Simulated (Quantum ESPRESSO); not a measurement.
# Structure of ZnGeP₂

ZnGeP₂ (space group I4̄2d, No. 122), a = 5.371 Å and c = 10.618 Å. The picture shows the structure after relaxing cell and atoms with LDA in Quantum ESPRESSO.

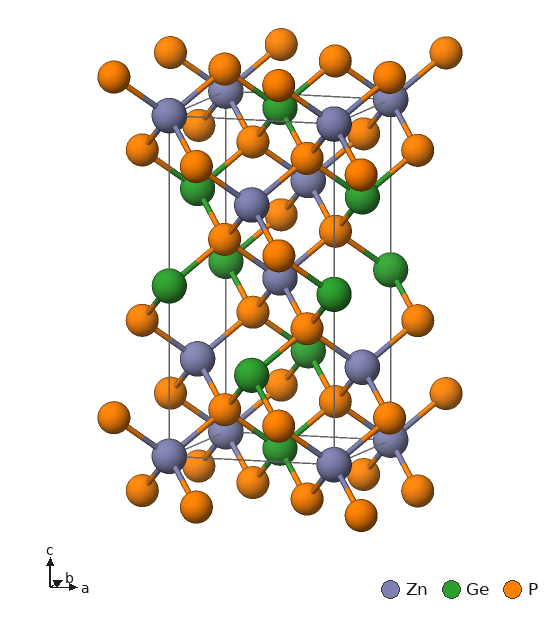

Thin lines mark the conventional cell. Atoms beyond the cell are drawn where they complete the neighbours of those inside.

## Exercises

1. How many P atoms surround each Zn, and how are they arranged?
2. And seen from Ge: to which atoms is it bound?
3. And seen from P: to which atoms is it bound?

## Answers

1. Four P, at the corners of a regular tetrahedron, 2.32 Å away.
2. To four P.
3. To two Ge and two Zn.

Run time: 5.7 min on 8 MPI ranks of Arm Neoverse V2, shared host (Quantum ESPRESSO's pw.x, cell relaxation, LDA, ZnGeP2, 8 atoms, k-mesh 6×6×6, cutoff 612.3 eV).

[This study's Quantum ESPRESSO runs used version 7.5.]
